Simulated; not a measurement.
## Geometry relaxation, with input and output: CH4AlNS (part 1 of 2)

System: CH4AlNS.
Method: RKS PBE-D4/def2-SVP.

Figures and captions count atoms from 1; the log counts them from 0 in places.

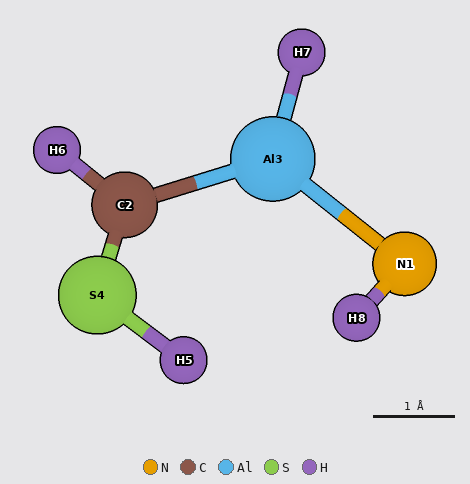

*The starting structure (ball-and-stick view, seen at an oblique angle; atoms are numbered from 1 in the order of the input). Sticks mark near contacts.*

Bond lengths as drawn: Al–C 1.98 Å, Al–H 1.58 Å, Al–N 2.18 Å, C–H 1.10 Å, C–S 1.27 Å, H–N 1.02 Å and H–S 1.36 Å.

### Key numbers

| quantity | value |
| --- | --- |
| outcome | converged |
| total energy | −20005.4630 eV |
| mean-field energy | −20005.2942 eV |
| dispersion energy | −0.1688 eV |
| SCF solution under orbital rotations | stable |
| largest force (length of the vector) at the end | 0.017 eV/Å |
| dipole moment | 1.19 D |
| hardware | 2 threads of Arm Neoverse V2, 23 GiB of memory available, shared host |
| wall time | 44 s (CPU time 83 s) |
| peak memory | 0.15 GiB |

### Input file
```yaml
crystal:
  periodic: [false, false, false]
  atoms:
    - {symbol: N, position_ang: [-0.203290, -2.208711, -0.775048]}
    - {symbol: C, position_ang: [0.083983, 1.133562, 0.435586]}
    - {symbol: Al, position_ang: [0.974313, -0.614848, 0.134602]}
    - {symbol: S, position_ang: [-1.074368, 1.469387, 0.026595]}
    - {symbol: H, position_ang: [-1.677477, 0.463132, -0.661381]}
    - {symbol: H, position_ang: [0.607524, 1.923568, 0.993398]}
    - {symbol: H, position_ang: [2.479580, -0.925826, 0.495320]}
    - {symbol: H, position_ang: [-1.064356, -1.662947, -0.808327]}
basis:
  gaussian: {orbitals: def2-SVP}
hamiltonian: {xc: pbe, dispersion: d4}
relax: {f_tol: 0.03, max_steps: 250}
```

Launched with:
```bash
dft run in.yaml --threads 2 --pin off --events-out ev --progress --plain --max-ram 4352MiB
```

### Log
```
Functional definition: PBE
  name "PBE"
  cite "Perdew, Burke & Ernzerhof, Phys. Rev. Lett. 77, 3865 (1996) doi:10.1103/PhysRevLett.77.3865"
  parent pbe
  parameter kappa = 0.804
  parameter beta = 0.06672455060314922
  exchange = pbe_x(kappa = kappa, mu = beta*pi^2/3)
  correlation = pbe_c(beta = beta)
960 factors; their error is unknown
mean field evaluation 1: about -19969.8476 eV, gradient 9.8e1 eV
mean field evaluation 2: about -19772.2921 eV, gradient 1.7e2 eV
mean field evaluation 4: about -19992.0721 eV, gradient 2.6e1 eV
mean field evaluation 8: about -19995.8439 eV, gradient 3.0e0 eV
mean field evaluation 16: about -19995.8193 eV, gradient 1.2e-1 eV
mean field evaluation 32: about -19995.0112 eV, gradient 2.8e0 eV
mean field -19995.81932381 eV, -734.8328064971 hartree, gradient 2.1e-5 eV, S^2 0.000000; 2 other end points of the search recorded, 0 dependent functions left out
the calculation of the forces begins
reference -19995.81935898 eV, -734.8328077895 hartree; 23, 23 occupied and 61, 61 virtual orbitals, 960 factors
relax step   1: F+E_penalty+E_count = -19995.98818659 eV  Δ(F+E_penalty+E_count) = +0.000e0 eV  max|allowed force component| = 3.544e1 eV/Å  Δτ_max = 0.0000 Å  (88 SCF iters, accepted)
these checks for a lower state are left out or cut short: starts, cluster_reference, orbital_swaps, neighbouring_geometries, increment
960 factors; their error is unknown
mean field -20001.06593723 eV, -735.0256159836 hartree, gradient 2.2e-5 eV, S^2 0.000000; 0 other end points of the search recorded, 0 dependent functions left out
[... from here on the field's lines of each further geometry are left out, up to the last ...]
relax step   2: F+E_penalty+E_count = -20001.23784012 eV  Δ(F+E_penalty+E_count) = -5.250e0 eV  max|allowed force component| = 1.197e1 eV/Å  Δτ_max = 0.1997 Å  (37 SCF iters, accepted)
relax step   3: F+E_penalty+E_count = -20002.35813788 eV  Δ(F+E_penalty+E_count) = -1.120e0 eV  max|allowed force component| = 3.797e0 eV/Å  Δτ_max = 0.1570 Å  (38 SCF iters, accepted)
relax step   4: F+E_penalty+E_count = -20002.58793435 eV  Δ(F+E_penalty+E_count) = -2.298e-1 eV  max|allowed force component| = 1.286e0 eV/Å  Δτ_max = 0.2000 Å  (38 SCF iters, accepted)
relax step   5: F+E_penalty+E_count = -20002.69534513 eV  Δ(F+E_penalty+E_count) = -1.074e-1 eV  max|allowed force component| = 1.042e0 eV/Å  Δτ_max = 0.1949 Å  (39 SCF iters, accepted)
relax step   6: F+E_penalty+E_count = -20002.74029096 eV  Δ(F+E_penalty+E_count) = -4.495e-2 eV  max|allowed force component| = 6.654e-1 eV/Å  Δτ_max = 0.1677 Å  (38 SCF iters, accepted)
relax step   7: F+E_penalty+E_count = -20002.78494565 eV  Δ(F+E_penalty+E_count) = -4.465e-2 eV  max|allowed force component| = 4.954e-1 eV/Å  Δτ_max = 0.1400 Å  (32 SCF iters, accepted)
relax step   8: F+E_penalty+E_count = -20002.80662223 eV  Δ(F+E_penalty+E_count) = -2.168e-2 eV  max|allowed force component| = 2.941e-1 eV/Å  Δτ_max = 0.1147 Å  (32 SCF iters, accepted)
relax step   9: F+E_penalty+E_count = -20002.83708994 eV  Δ(F+E_penalty+E_count) = -3.047e-2 eV  max|allowed force component| = 4.511e-1 eV/Å  Δτ_max = 0.1253 Å  (36 SCF iters, accepted)
relax step  10: F+E_penalty+E_count = -20002.91950324 eV  Δ(F+E_penalty+E_count) = -8.241e-2 eV  max|allowed force component| = 7.432e-1 eV/Å  Δτ_max = 0.1952 Å  (38 SCF iters, accepted)
relax step  11: F+E_penalty+E_count = -20003.16079898 eV  Δ(F+E_penalty+E_count) = -2.413e-1 eV  max|allowed force component| = 1.336e0 eV/Å  Δτ_max = 0.1946 Å  (38 SCF iters, accepted)
relax step  12: F+E_penalty+E_count = -20003.87551373 eV  Δ(F+E_penalty+E_count) = -7.147e-1 eV  max|allowed force component| = 2.660e0 eV/Å  Δτ_max = 0.1993 Å  (42 SCF iters, accepted)
relax step  13: F+E_penalty+E_count = -20004.36844095 eV  Δ(F+E_penalty+E_count) = -4.929e-1 eV  max|allowed force component| = 5.708e0 eV/Å  Δτ_max = 0.1949 Å  (37 SCF iters, accepted)
relax step  14: F+E_penalty+E_count = -20004.97734406 eV  Δ(F+E_penalty+E_count) = -6.089e-1 eV  max|allowed force component| = 2.834e0 eV/Å  Δτ_max = 0.2000 Å  (36 SCF iters, accepted)
relax step  15: F+E_penalty+E_count = -20005.13144905 eV  Δ(F+E_penalty+E_count) = -1.541e-1 eV  max|allowed force component| = 1.514e0 eV/Å  Δτ_max = 0.2000 Å  (30 SCF iters, accepted)
relax step  16: F+E_penalty+E_count = -20005.31610860 eV  Δ(F+E_penalty+E_count) = -1.847e-1 eV  max|allowed force component| = 7.060e-1 eV/Å  Δτ_max = 0.1983 Å  (30 SCF iters, accepted)
relax step  17: F+E_penalty+E_count = -20005.40897027 eV  Δ(F+E_penalty+E_count) = -9.286e-2 eV  max|allowed force component| = 3.603e-1 eV/Å  Δτ_max = 0.2000 Å  (30 SCF iters, accepted)
relax step  18: F+E_penalty+E_count = -20005.44823444 eV  Δ(F+E_penalty+E_count) = -3.926e-2 eV  max|allowed force component| = 4.198e-1 eV/Å  Δτ_max = 0.2000 Å  (30 SCF iters, accepted)
relax step  19: F+E_penalty+E_count = -20005.44434936 eV  Δ(F+E_penalty+E_count) = +3.885e-3 eV  max|allowed force component| = 2.204e-1 eV/Å  Δτ_max = 0.1975 Å  (29 SCF iters, rejected (line search))
relax step  20: F+E_penalty+E_count = -20005.46123374 eV  Δ(F+E_penalty+E_count) = -1.300e-2 eV  max|allowed force component| = 2.260e-1 eV/Å  Δτ_max = 0.0945 Å  (31 SCF iters, accepted)
relax step  21: F+E_penalty+E_count = -20005.46169588 eV  Δ(F+E_penalty+E_count) = -4.621e-4 eV  max|allowed force component| = 1.751e-1 eV/Å  Δτ_max = 0.0208 Å  (31 SCF iters, accepted)
relax step  22: F+E_penalty+E_count = -20005.46270225 eV  Δ(F+E_penalty+E_count) = -1.006e-3 eV  max|allowed force component| = 3.772e-2 eV/Å  Δτ_max = 0.0181 Å  (31 SCF iters, accepted)
relax step  23: F+E_penalty+E_count = -20005.46112724 eV  Δ(F+E_penalty+E_count) = +1.575e-3 eV  max|allowed force component| = 9.332e-2 eV/Å  Δτ_max = 0.0158 Å  (31 SCF iters, rejected (line search))
the calculation of the forces begins
reference -20005.29417930 eV, -735.1810010138 hartree; 23, 23 occupied and 61, 61 virtual orbitals, 960 factors
relax step  24: F+E_penalty+E_count = -20005.46296581 eV  Δ(F+E_penalty+E_count) = -2.636e-4 eV  max|allowed force component| = 1.376e-2 eV/Å  Δτ_max = 0.0079 Å  (32 SCF iters, accepted)
960 factors; their error is unknown
mean field evaluation 224: about -20005.2941 eV, gradient 1.2e-2 eV
```

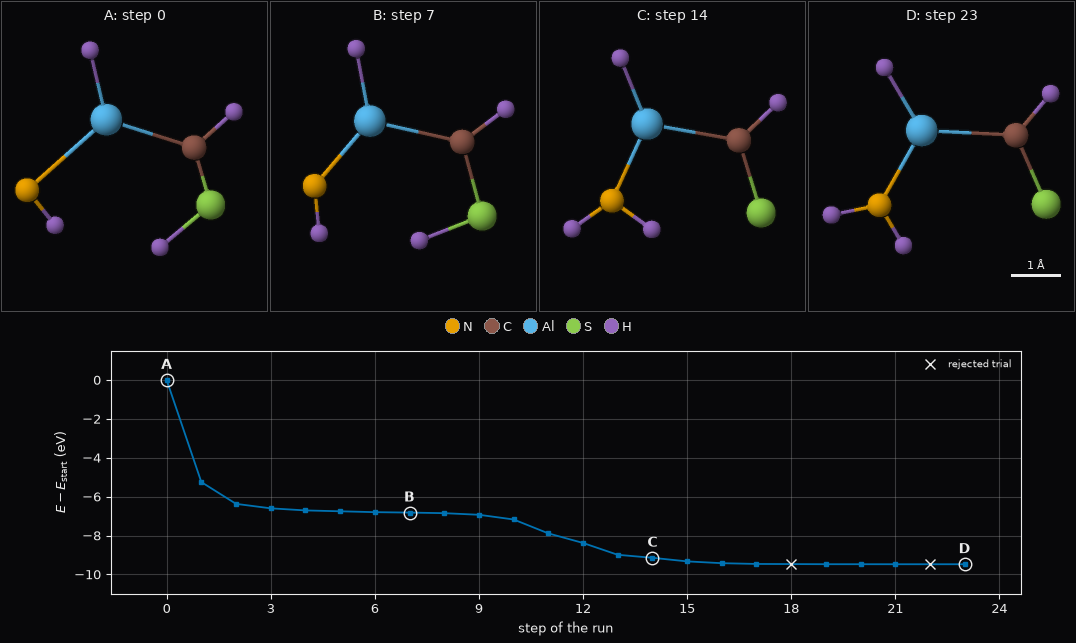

*Frames of the relaxation (ball-and-stick view, seen at a tilt) above the curves, on which the letters mark them (the first geometry is step 0 here and step 1 in the log).*

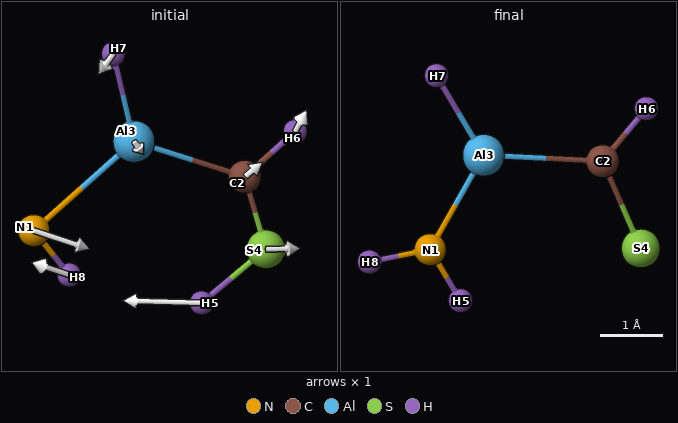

*Before (left) and after (right) the relaxation, at one scale (ball-and-stick view, seen at a tilt). The white arrows give the displacements, at true length.*

The energy falls by 9.475 eV in 23 geometry steps. The largest force component goes from 35 to 0.014 eV/Å. The line search rejected the trial steps at points 18, 22 (counted from 0) and went back. H5 moves most after the best rigid fit: 1.31 Å. Largest moves by element: H 1.31 Å, N 1.01 Å, S 0.61 Å, C 0.40 Å, Al 0.31 Å. Among the contacts that change: N1–H5 3.054 → 1.025 Å, S4–H5 1.360 → 3.077 Å, N1–Al3 2.181 → 1.778 Å, C2–S4 1.274 → 1.645 Å. New bonds form: N1–H5 (3.05 → 1.02 Å). Bonds break: S4–H5 (1.36 → 3.08 Å). Among the angles that change: Al3–N1–H8 94.5° → 128.2°, Al3–C2–S4 126.3° → 119.0°, Al3–C2–H6 119.7° → 124.0°. (Atoms are counted from 1 in the order of the input.)

```
mean field -20005.29414341 eV, -735.1809996949 hartree, gradient 9.8e-6 eV, S^2 0.000000; 2 other end points of the search recorded, 0 dependent functions left out
the calculation of the forces begins
reference -20005.29417930 eV, -735.1810010138 hartree; 23, 23 occupied and 61, 61 virtual orbitals, 960 factors
Total energy: -20005.46300170 eV, -735.1872051227 hartree
Atom 0 at    -0.603983    -1.307641    -0.690997 Å, force    -0.001598     0.009605     0.004330 eV/Å
Atom 1 at     0.275045     1.446377     0.571532 Å, force     0.006946     0.007505    -0.013763 eV/Å
Atom 2 at     0.705806    -0.450816     0.152729 Å, force     0.001580    -0.008642     0.002036 eV/Å
Atom 3 at    -1.198651     2.042242     0.146956 Å, force    -0.003374     0.000074     0.002799 eV/Å
Atom 4 at    -1.483558    -0.831507    -0.915095 Å, force    -0.004145     0.001330    -0.003242 eV/Å
Atom 5 at     0.979172     2.148272     1.077356 Å, force    -0.004723    -0.004713     0.007412 eV/Å
Atom 6 at     2.073023    -1.192314     0.509439 Å, force     0.000822    -0.000024    -0.001515 eV/Å
Atom 7 at    -0.620945    -2.277295    -1.011175 Å, force     0.004492    -0.005136     0.001944 eV/Å
Dipole moment:     0.030547    -0.236507    -0.067039 e Å
```

### Trajectory as extended XYZ (Å, eV, eV/Å), 24 frames, from step=1 to step=24
```
8
Properties=species:S:1:pos:R:3:forces:R:3 step=1 energy=-19995.98819
N    -0.2033   -2.2087   -0.7750    3.0754   2.6167   1.7851
C     0.0840    1.1336    0.4356   34.5014 -10.3820  11.9445
Al    0.9743   -0.6148    0.1346   -1.2980  -3.5409  -1.5685
S    -1.0744    1.4694    0.0266  -35.4394  12.0811 -11.7575
H    -1.6775    0.4631   -0.6614   -0.1104  -1.1856  -0.5122
H     0.6075    1.9236    0.9934    0.5155  -0.1933   0.1978
H     2.4796   -0.9258    0.4953    0.2308   0.2330   0.1696
H    -1.0644   -1.6629   -0.8083   -1.4753   0.3710  -0.2588
8
Properties=species:S:1:pos:R:3:forces:R:3 step=2 energy=-20001.23784
N    -0.1135   -2.0499   -0.6938    0.3919   2.1106   0.9200
C     0.1361    1.0969    0.4387   11.3030  -4.3890   3.4700
Al    0.9692   -0.7086    0.1065   -0.9583  -1.7380  -0.9185
S    -1.1775    1.5038   -0.0050  -11.9679   4.9266  -3.5569
H    -1.7491    0.4539   -0.6964    0.3229  -0.6446  -0.0942
H     0.6722    1.8715    1.0068    0.1751   0.0986   0.1215
H     2.4944   -0.9149    0.5072    0.0380   0.0770   0.0542
H    -1.1057   -1.6753   -0.8233    0.6952  -0.4412   0.0038
8
Properties=species:S:1:pos:R:3:forces:R:3 step=3 energy=-20002.35814
N    -0.0279   -2.0011   -0.5933   -3.2250  -0.9141  -1.5600
C     0.1505    1.0762    0.4163    3.7115  -1.6483   0.8316
Al    0.9081   -0.7727    0.0714    1.7849   1.6720   1.0728
S    -1.2763    1.6032    0.0358   -3.7967   1.5164  -1.0172
H    -1.7940    0.4935   -0.6361    0.1580  -0.0198   0.1144
H     0.7595    1.8342    0.9503   -0.0920   0.0614   0.0404
H     2.4293   -0.9131    0.5349    0.0027   0.0649   0.0463
H    -1.0233   -1.7430   -0.9385    1.4566  -0.7325   0.4717
8
Properties=species:S:1:pos:R:3:forces:R:3 step=4 energy=-20002.58793
N    -0.1030   -1.9695   -0.6376   -0.6751   0.1874  -0.0631
C     0.2575    1.1578    0.2684    0.6784  -0.7275   1.2864
Al    0.9461   -0.7777    0.0987    0.4450   0.6378  -0.2301
S    -1.3478    1.5350    0.1072   -0.7824   0.2426  -0.4708
H    -1.7445    0.3931   -0.5940    0.1383   0.1333   0.1192
H     0.7244    1.9146    0.9663   -0.0516  -0.1710  -0.6584
H     2.4455   -0.9826    0.6062   -0.0520   0.0103   0.0186
H    -1.0523   -1.6934   -0.9745    0.2994  -0.3129  -0.0018
```
